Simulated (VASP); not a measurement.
# SnS: electron bands, by element

SnS in the orthorhombic space group Pnma, with a = 11.377 Å, b = 3.966 Å and c = 4.525 Å. Computed with r²SCAN in VASP (2 × 6 × 5 k-points). The size of the dots shows how much of each state lies on each element, as shares of the weight projected on atoms.

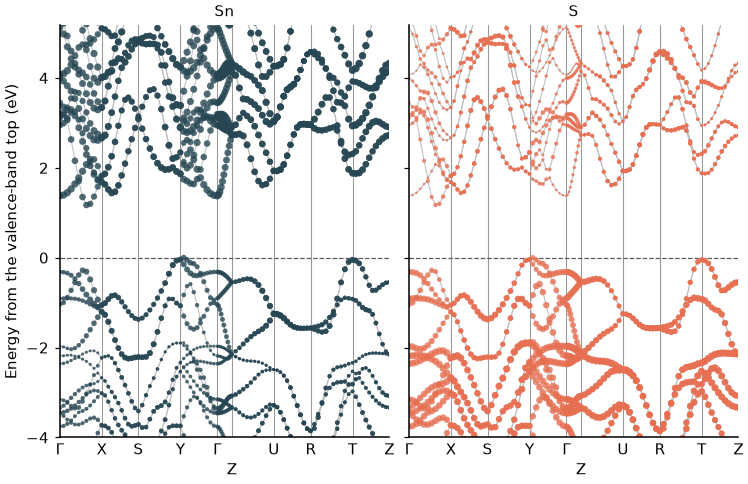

At the valence-band top, between Y and Γ (about 9 % of the way from Y), 54 % of the weight lies on Sn and 46 % on S. At the conduction-band bottom, between X and Γ (about 36 % of the way from X), 70 % of the weight lies on Sn and 30 % on S. Along this path the valence-band top lies between Y and Γ (about 9 % of the way from Y) and the conduction-band bottom between X and Γ (about 36 % of the way from X). That makes an indirect gap of 1.17 eV. Vertical transitions start at 1.48 eV, between X and Γ (about 36 % of the way from X). Spin–orbit coupling is left out; with Sn in the crystal it would split and shift some of these bands, gaps included.

Measured cost: 16 min on 4 MPI ranks of AMD EPYC 7R43 (Zen 3), shared host (VASP, SCF and bands, r2SCAN, SnS, 8 atoms, k-mesh 2×6×5, cutoff 400 eV).
